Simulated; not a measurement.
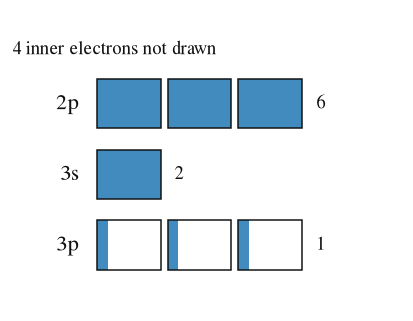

Fig. 1: The outer shells as the input fills them: a box for each of the 2l + 1 orbitals, shaded by the share of the shell that is filled, with the electron count at the right.

**Si⁺: atomic calculation**

The Si⁺ ion in the configuration [Ne] 3s2 3p1 (high spin). Computed at this level: non-relativistic Kohn-Sham, TPSS, spin-polarised, spherical densities, point nucleus (the in-house radial solver).

### The input
```
Z 14
configuration [Ne] 3s2 3p1
relativity non-relativistic
functional tpss,tpss
spin polarised
nucleus point
```

Energies in input and log are in hartree, lengths in bohr.

Hardware: 1 CPU thread, shared host.

### Output
```
1s      1   1.0000         -66.07485757
2s      1   1.0000          -5.50736032
2p      1   3.0000          -3.88275986
3s      1   1.0000          -0.72325264
3p      1   1.0000          -0.44664493
1s      2   1.0000         -66.07108344
2s      2   1.0000          -5.50363599
2p      2   3.0000          -3.87744711
3s      2   1.0000          -0.67497378
3p      2   0.0000          -0.40372704
Etot -289.08872744162176
Ekin 288.67535382445465
Encl -684.5745961677235
Eh 127.35597579714542
Exc -20.54546089549835
err 4.788270309743502e-07
it 13
```

### Orbitals

```tsv
orbital	occupation	energy (eV)	⟨r⟩ (bohr)	outer maximum (bohr)
1s up	1	−1798.0	0.1115	0.0730
1s down	1	−1797.9	0.1115	0.0730
2s up	1	−149.863	0.5681	0.455
2s down	1	−149.762	0.5680	0.455
2p up	3	−105.655	0.5374	0.387
2p down	3	−105.511	0.5372	0.387
3s up	1	−19.681	2.063	1.75
3s down	1	−18.367	2.075	1.76
3p up	1	−12.154	2.432	2.02
3p down	0	−10.986	2.490	2.06
```

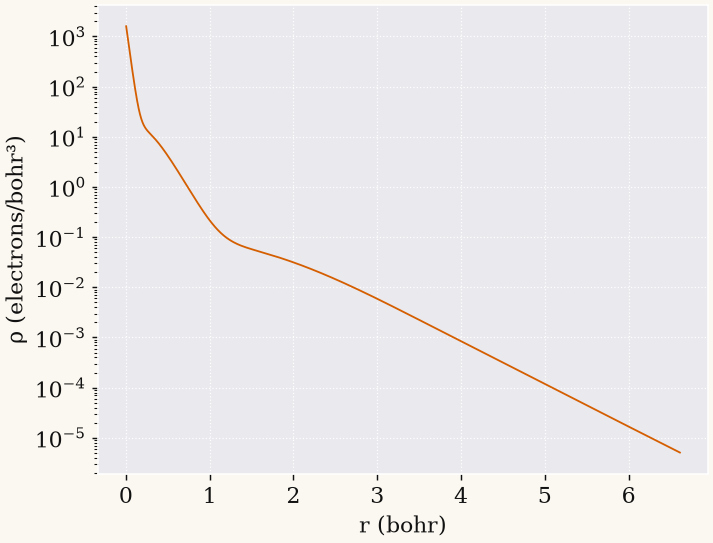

Fig. 2: The electron density ρ(r) on a logarithmic scale. The density falls from 1600 electrons/bohr³ at the inner end (r = 0.0036 bohr) to 0.001 at r = 3.91 bohr, a common measure of the size of an atom or ion. At the nucleus d ln ρ/dr is −28 per bohr, near the cusp value −2Z = −28. The steps in the slope mark the shells; the radial density has its minima at 0.20 and 1.4 bohr.

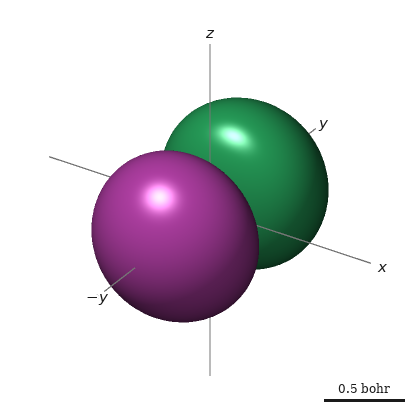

Fig. 3: The 2p(y) orbital of up spin. The radial function comes from the spherical calculation and is multiplied by a real spherical harmonic; the overall sign is chosen so that the largest lobe of P(r) is positive. The surface of constant |ψ| that holds about 80 % of the electron is drawn, green where ψ is positive and pink where it is negative. It has the nodal plane xz and no radial node. The maximum of P² lies at 0.387 bohr, ⟨r⟩ = 0.537 bohr, 90 % of the charge lies within 0.902 bohr, and the eigenvalue is −105.7 eV, with 3 electrons in the shell for this spin.

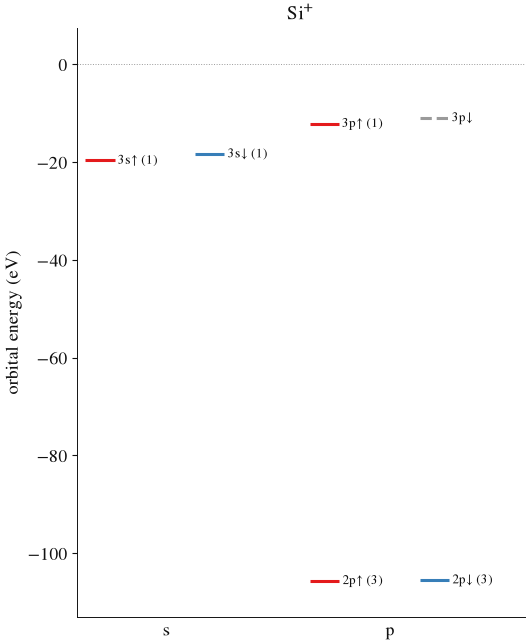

Fig. 4: The outer levels are drawn (occupations in brackets, up spins at the left of each column and down spins at the right, empty levels dashed). The highest occupied level is 3p up at −12.2 eV. From the top down the occupied levels run 3p up (−12.2 eV), 3s down (−18.4 eV), 3s up (−19.7 eV), 2p down (−105.5 eV), 2p up (−105.7 eV). The lowest empty level drawn is 3p down at −11.0 eV. The largest exchange splitting (down less up) among the shells drawn in both spins is that of 3s, 1.31 eV. The measured ionisation energy (NIST) is 16.3 eV; minus the highest level, 12.2 eV, lies 26 % below it, as is usual for a semilocal functional, whose potential decays too fast.

### Key numbers

```
                       quantity                value
                        outcome            converged
                   total energy  −289.088727 hartree
                 kinetic energy   288.675354 hartree
        electron–nucleus energy  −684.574596 hartree
                 Hartree energy   127.355976 hartree
    exchange–correlation energy   −20.545461 hartree
radius at density 0.001 e/bohr³            3.91 bohr
                 SCF iterations                   13
```

Time and hardware: the run behind this took 0.28 s on one thread (processor not recorded).
